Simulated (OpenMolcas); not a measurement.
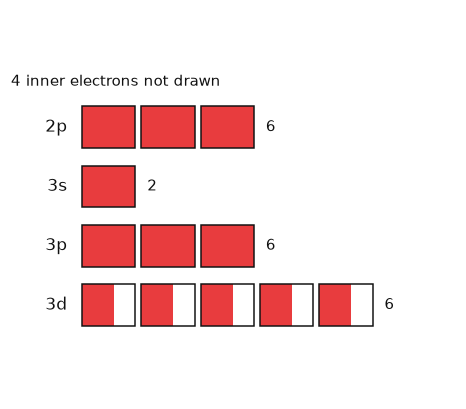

The outer shells of the leading configuration of the lowest level: a box for each of the 2l + 1 orbitals, shaded by the share of the shell that is filled, with the electron count at the right.

Fe²⁺: multiconfigurational calculation (part 1 of 2)

- system: Fe²⁺, among 4 point charges of −2.5 e at 1.75 Å, tetrahedron (Td), whose field is part of the energies.
- method: state-averaged CASSCF, active space 6 electrons in the shell 3d, basis ANO-RCC-VDZP, DKH2 scalar Hamiltonian, spin-orbit coupling by RASSI with atomic mean-field integrals (OpenMolcas)

## Input file
```
&GATEWAY
Coord
1

Fe 0.0 0.0 0.0
Basis=ANO-RCC-VDZP
Group=NoSym
NoMove
AngMom=0.0 0.0 0.0
AMFI
XField
4 Angstrom 0
1.010363 1.010363 1.010363 -2.500000
1.010363 -1.010363 -1.010363 -2.500000
-1.010363 1.010363 -1.010363 -2.500000
-1.010363 -1.010363 1.010363 -2.500000
&SEWARD
&RASSCF
FileOrb=start.orb
Symmetry=1
Spin=5
nActEl=6 0 0
Inactive=9
Ras2=5
CIRoot=5 5 1
SDav=5
CIMx=300
Iter=120 100
PrWF=0.3
OrbListing=Nothing
MaxOrb=0
SupSym
1
10 10 11 12 13 14 23 24 25 26 27
>>> COPY $Project.JobIph JOB001
&RASSCF
FileOrb=start.orb
Symmetry=1
Spin=3
nActEl=6 0 0
Inactive=9
Ras2=5
CIRoot=45 45 1
SDav=45
CIMx=300
Iter=120 100
PrWF=0.3
OrbListing=Nothing
MaxOrb=0
SupSym
1
10 10 11 12 13 14 23 24 25 26 27
>>> COPY $Project.JobIph JOB002
&RASSCF
FileOrb=start.orb
Symmetry=1
Spin=1
nActEl=6 0 0
Inactive=9
Ras2=5
CIRoot=50 50 1
SDav=50
CIMx=300
Iter=120 100
PrWF=0.3
OrbListing=Nothing
MaxOrb=0
SupSym
1
10 10 11 12 13 14 23 24 25 26 27
>>> COPY $Project.JobIph JOB003
&RASSI
NrOfJobIphs=3 5 45 50
1 2 3 4 5
1 2 3 4 5 6 7 8 9 10 11 12 13 14 15 16 17 18 19 20 21 22 23 24 25 26 27
28 29 30 31 32 33 34 35 36 37 38 39 40 41 42 43 44 45
1 2 3 4 5 6 7 8 9 10 11 12 13 14 15 16 17 18 19 20 21 22 23 24 25 26 27
28 29 30 31 32 33 34 35 36 37 38 39 40 41 42 43 44 45 46 47 48 49 50
IphNames
JOB001
JOB002
JOB003
EJob
SpinOrbit
DIPRint=1.0
SOCoupling=1000.0
Subsets=2
Property=9
'ANGMOM' 1 'ANGMOM' 2 'ANGMOM' 3 'MLTPL  1' 1 'MLTPL  1' 2 'MLTPL  1' 3
'AMFI' 1 'AMFI' 2 'AMFI' 3
SOProperty=3
'ANGMOM' 1 'ANGMOM' 2 'ANGMOM' 3
```

The file start.orb holds starting orbitals from an earlier step. A driver script formed the levels outside the program, from RASSI's spin-orbit matrix and the active-space energies, averaged over the components of each term or state.

Hardware: 1 thread of Arm Neoverse V1, 24 GiB of memory available, shared host.

Launched with:
```bash
OMP_NUM_THREADS=1 MOLCAS_MEM=1689 MOLCAS_PROJECT=a pymolcas a.inp > a.log  # once for each step of the input, in one work folder
```

## Output (extracts)
```
--- SEWARD ---
Basis set label: FE.ANO-RCC...5S4P2D1F.

      Electronic valence basis set:
      ------------------
      Associated Effective Charge  26.000000 au
      Associated Actual Charge     26.000000 au
      Nuclear Model: Point charge

      Shell  nPrim  nBasis  Cartesian Spherical Contaminant
         s      21       5        X
         p      15       4        X
         d      10       2                 X
         f       6       1                 X
                  Relativistic Douglas-Kroll-Hess integrals:
                    - DKH order of Hamiltonian: 2
                    - DKH order of Properties : 0
                  Atomic mean-field integrals
--- RASSCF ---
Wave function specifications:
      -----------------------------

      Number of closed shell electrons          18
      Number of electrons in active shells       6
      Max number of holes in RAS1 space          0
      Max nr of electrons in RAS3 space          0
      Number of inactive orbitals                9
      Number of active orbitals                  5
      Number of secondary orbitals              20
      Spin quantum number                      2.0
      State symmetry                             1
Orbital specifications:
      -----------------------

      Symmetry species                           1
                                                 a
      Frozen orbitals                            0
      Inactive orbitals                          9
      Active orbitals                            5
      RAS1 orbitals                              0
      RAS2 orbitals                              5
      RAS3 orbitals                              0
      Secondary orbitals                        20
      Deleted orbitals                           0
      Number of basis functions                 34
      Number of CSFs                             5
      Number of root(s) required                 5
      Iter CI   SX   CI       RASSCF       Energy    max ROT     max BLB   max BLB  Level Ln srch  Step   QN
          iter iter root      energy       change     param      element    value   shift minimum  type update
 Nr of preliminary CI iterations:   1
      Total energies have been shifted. Add                -1000.00 au
        1   1    6    0  -276.55111242    0.00E+00  -9.27E-02   11  24 1  1.50E-01*  0.00   0.00    SX    NO
        2   1    6    0  -276.56331336   -1.22E-02*  8.09E-02    9  22 1  1.63E-01*  0.00   0.00    SX    NO
        3   1    6    0  -276.56326075    5.26E-05* -6.90E-02    9  22 1 -1.49E-01*  0.00   0.00    SX    NO
        4   1    6    0  -276.56731149   -4.05E-03* -6.81E-02    9  22 1  1.42E-01*  0.00   0.00    SX    NO
        5   1    6    0  -276.56678055    5.31E-04*  2.16E-02    9  22 1 -1.37E-01*  0.00   0.50    LS   YES
        6   1    6    0  -276.58290416   -1.61E-02* -1.18E-02    9  22 1 -4.75E-02*  0.00   1.57    LS   YES
        7   1    4    0  -276.58534378   -2.44E-03* -1.20E-03   10  23 1  2.58E-03*  0.00   1.05    QN   YES
        8   1    4    0  -276.58535769   -1.39E-05* -1.09E-04    7  20 1  6.01E-04*  0.00   1.07    QN   YES
        9   1    3    0  -276.58535790   -2.13E-07* -1.02E-05    8  21 1  4.33E-05   0.00   1.07    QN   YES
       10   1    3    0  -276.58535790   -1.56E-09   1.44E-06   14  27 1 -1.97E-06   0.00   1.03    QN   YES
      Convergence after 10 iterations
       11   1    3    0  -276.58535790   -8.87E-12   1.44E-06    7  20 1 -5.18E-07   0.00   1.03    QN   YES
      Natural orbitals and occupation numbers for root  1
      sym 1:   1.000000   2.000000   1.000000   1.000000   1.000000
      Natural orbitals and occupation numbers for root  2
      sym 1:   1.000000   1.000000   2.000000   1.000000   1.000000
      Natural orbitals and occupation numbers for root  3
      sym 1:   1.000000   2.000000   1.000000   1.000000   1.000000
::    RASSCF root number  1 Total energy:  -1276.60422313
::    RASSCF root number  2 Total energy:  -1276.60422313
::    RASSCF root number  3 Total energy:  -1276.57278108
::    RASSCF root number  4 Total energy:  -1276.57278108
::    RASSCF root number  5 Total energy:  -1276.57278108
--- RASSCF ---
Wave function specifications:
      -----------------------------

      Number of closed shell electrons          18
      Number of electrons in active shells       6
      Max number of holes in RAS1 space          0
      Max nr of electrons in RAS3 space          0
      Number of inactive orbitals                9
      Number of active orbitals                  5
      Number of secondary orbitals              20
      Spin quantum number                      1.0
      State symmetry                             1
Orbital specifications:
      -----------------------

      Symmetry species                           1
                                                 a
      Frozen orbitals                            0
      Inactive orbitals                          9
      Active orbitals                            5
      RAS1 orbitals                              0
      RAS2 orbitals                              5
      RAS3 orbitals                              0
      Secondary orbitals                        20
      Deleted orbitals                           0
      Number of basis functions                 34
      Number of CSFs                            45
      Number of root(s) required                45
      Iter CI   SX   CI       RASSCF       Energy    max ROT     max BLB   max BLB  Level Ln srch  Step   QN
          iter iter root      energy       change     param      element    value   shift minimum  type update
 Nr of preliminary CI iterations:   1
      Total energies have been shifted. Add                -1000.00 au
        1   1    4    0  -276.43201757    0.00E+00  -1.38E-02   13  26 1 -2.04E-02*  0.00   0.00    SX    NO
        2   1    6    0  -276.43232348   -3.06E-04*  9.91E-03    7  20 1 -2.72E-02*  0.00   0.00    SX    NO
        3   1    6    0  -276.43232805   -4.56E-06* -1.07E-02    7  20 1  2.33E-02*  0.00   0.00    SX    NO
        4   1    6    0  -276.43230510    2.29E-05*  1.07E-02    7  20 1 -2.43E-02*  0.00   0.00    SX    NO
        5   1    6    0  -276.43230140    3.70E-06*  7.33E-03    7  20 1  2.44E-02*  0.00   0.50    SX   YES
        6   1    5    0  -276.43280257   -5.01E-04* -1.92E-03    7  20 1 -8.78E-03*  0.00   0.73    QN   YES
        7   1    4    0  -276.43287886   -7.63E-05* -3.97E-05    7  20 1 -1.27E-04*  0.00   1.02    QN   YES
        8   1    3    0  -276.43287889   -2.71E-08*  7.97E-07    7  20 1  6.11E-06   0.00   1.00    QN   YES
        9   1    2    0  -276.43287889   -1.82E-11  -1.76E-07    7  20 1  9.89E-07   0.00   2.50    QN   YES
      Convergence after  9 iterations
       10   1    2    0  -276.43287889   -4.55E-12  -1.76E-07    7  17 1  3.34E-08   0.00   2.50    QN   YES
      Natural orbitals and occupation numbers for root  1
      sym 1:   1.943779   1.001915   0.999235   0.226193   1.828878
      Natural orbitals and occupation numbers for root  2
      sym 1:   0.226654   1.001453   1.828396   0.999583   1.943914
      Natural orbitals and occupation numbers for root  3
      sym 1:   0.999564   0.225144   1.943437   1.001841   1.830014
::    RASSCF root number  1 Total energy:  -1276.51521860
::    RASSCF root number  2 Total energy:  -1276.51521860
::    RASSCF root number  3 Total energy:  -1276.51521860
::    RASSCF root number  4 Total energy:  -1276.50052757
::    RASSCF root number  5 Total energy:  -1276.50052757
::    RASSCF root number  6 Total energy:  -1276.49158508
::    RASSCF root number  7 Total energy:  -1276.49158508
::    RASSCF root number  8 Total energy:  -1276.49158508
::    RASSCF root number  9 Total energy:  -1276.49000609
::    RASSCF root number 10 Total energy:  -1276.49000609
::    RASSCF root number 11 Total energy:  -1276.49000609
::    RASSCF root number 12 Total energy:  -1276.48165921
::    RASSCF root number 13 Total energy:  -1276.47531391
::    RASSCF root number 14 Total energy:  -1276.47197129
::    RASSCF root number 15 Total energy:  -1276.47197129
::    RASSCF root number 16 Total energy:  -1276.47197129
::    RASSCF root number 17 Total energy:  -1276.46637572
::    RASSCF root number 18 Total energy:  -1276.46637572
::    RASSCF root number 19 Total energy:  -1276.46637572
::    RASSCF root number 20 Total energy:  -1276.46461105
::    RASSCF root number 21 Total energy:  -1276.46461105
::    RASSCF root number 22 Total energy:  -1276.45992165
::    RASSCF root number 23 Total energy:  -1276.45992165
::    RASSCF root number 24 Total energy:  -1276.45992165
::    RASSCF root number 25 Total energy:  -1276.44434672
::    RASSCF root number 26 Total energy:  -1276.44434672
::    RASSCF root number 27 Total energy:  -1276.44434672
::    RASSCF root number 28 Total energy:  -1276.44379487
::    RASSCF root number 29 Total energy:  -1276.44379487
::    RASSCF root number 30 Total energy:  -1276.44379487
--- RASSCF ---
Wave function specifications:
      -----------------------------

      Number of closed shell electrons          18
      Number of electrons in active shells       6
      Max number of holes in RAS1 space          0
      Max nr of electrons in RAS3 space          0
      Number of inactive orbitals                9
      Number of active orbitals                  5
      Number of secondary orbitals              20
      Spin quantum number                      0.0
      State symmetry                             1
Orbital specifications:
      -----------------------

      Symmetry species                           1
                                                 a
      Frozen orbitals                            0
      Inactive orbitals                          9
      Active orbitals                            5
      RAS1 orbitals                              0
      RAS2 orbitals                              5
      RAS3 orbitals                              0
      Secondary orbitals                        20
      Deleted orbitals                           0
      Number of basis functions                 34
      Number of CSFs                            50
      Number of root(s) required                50
      Iter CI   SX   CI       RASSCF       Energy    max ROT     max BLB   max BLB  Level Ln srch  Step   QN
          iter iter root      energy       change     param      element    value   shift minimum  type update
 Nr of preliminary CI iterations:   1
      Total energies have been shifted. Add                -1000.00 au
        1   1    4    0  -276.35706765    0.00E+00   6.66E-03   13  26 1 -9.89E-03*  0.00   0.00    SX    NO
        2   1    5    0  -276.35714254   -7.49E-05* -4.78E-03    8  22 1 -1.34E-02*  0.00   0.00    SX    NO
        3   1    5    0  -276.35714105    1.50E-06*  5.19E-03    8  22 1  1.16E-02*  0.00   0.00    SX    NO
        4   1    5    0  -276.35713505    6.00E-06*  5.22E-03    8  22 1 -1.21E-02*  0.00   0.00    SX    NO
        5   1    5    0  -276.35713123    3.82E-06*  3.66E-03    8  22 1  1.23E-02*  0.00   0.50    SX   YES
        6   1    5    0  -276.35725745   -1.26E-04* -1.01E-03    8  22 1 -4.75E-03*  0.00   0.72    QN   YES
        7   1    4    0  -276.35727993   -2.25E-05* -1.08E-05    8  22 1 -3.75E-05   0.00   1.01    QN   YES
        8   1    2    0  -276.35727993   -2.22E-09  -2.02E-07    8  22 1  1.47E-06   0.00   1.00    QN   YES
      Convergence after  8 iterations
        9   1    2    0  -276.35727993   -4.55E-13  -2.02E-07    8  22 1  2.36E-07   0.00   1.00    QN   YES
      Natural orbitals and occupation numbers for root  1
      sym 1:   1.878271   1.820544   1.043996   0.290005   0.967184
      Natural orbitals and occupation numbers for root  2
      sym 1:   1.852616   0.866022   1.139515   1.887367   0.254480
      Natural orbitals and occupation numbers for root  3
      sym 1:   1.890380   1.848512   0.247190   0.933227   1.080691
::    RASSCF root number  1 Total energy:  -1276.46296289
::    RASSCF root number  2 Total energy:  -1276.46296289
::    RASSCF root number  3 Total energy:  -1276.46296289
::    RASSCF root number  4 Total energy:  -1276.46149041
::    RASSCF root number  5 Total energy:  -1276.46149041
::    RASSCF root number  6 Total energy:  -1276.44849243
::    RASSCF root number  7 Total energy:  -1276.44613502
::    RASSCF root number  8 Total energy:  -1276.44588243
::    RASSCF root number  9 Total energy:  -1276.44588243
::    RASSCF root number 10 Total energy:  -1276.44588243
::    RASSCF root number 11 Total energy:  -1276.44060817
::    RASSCF root number 12 Total energy:  -1276.44060817
::    RASSCF root number 13 Total energy:  -1276.44060817
::    RASSCF root number 14 Total energy:  -1276.42453650
::    RASSCF root number 15 Total energy:  -1276.42453650
::    RASSCF root number 16 Total energy:  -1276.42453650
::    RASSCF root number 17 Total energy:  -1276.42321952
::    RASSCF root number 18 Total energy:  -1276.42321952
::    RASSCF root number 19 Total energy:  -1276.40933923
::    RASSCF root number 20 Total energy:  -1276.40426142
::    RASSCF root number 21 Total energy:  -1276.40426142
::    RASSCF root number 22 Total energy:  -1276.40103125
::    RASSCF root number 23 Total energy:  -1276.40103125
::    RASSCF root number 24 Total energy:  -1276.40103125
::    RASSCF root number 25 Total energy:  -1276.37987286
::    RASSCF root number 26 Total energy:  -1276.37987286
::    RASSCF root number 27 Total energy:  -1276.37987286
::    RASSCF root number 28 Total energy:  -1276.37348121
::    RASSCF root number 29 Total energy:  -1276.36036151
::    RASSCF root number 30 Total energy:  -1276.36036151
```

(Continued in part 2.) Outcome of the run: converged.

Run time: the OpenMolcas run behind this took 26 s on one thread of Arm Neoverse V1. The machine was shared with other jobs.
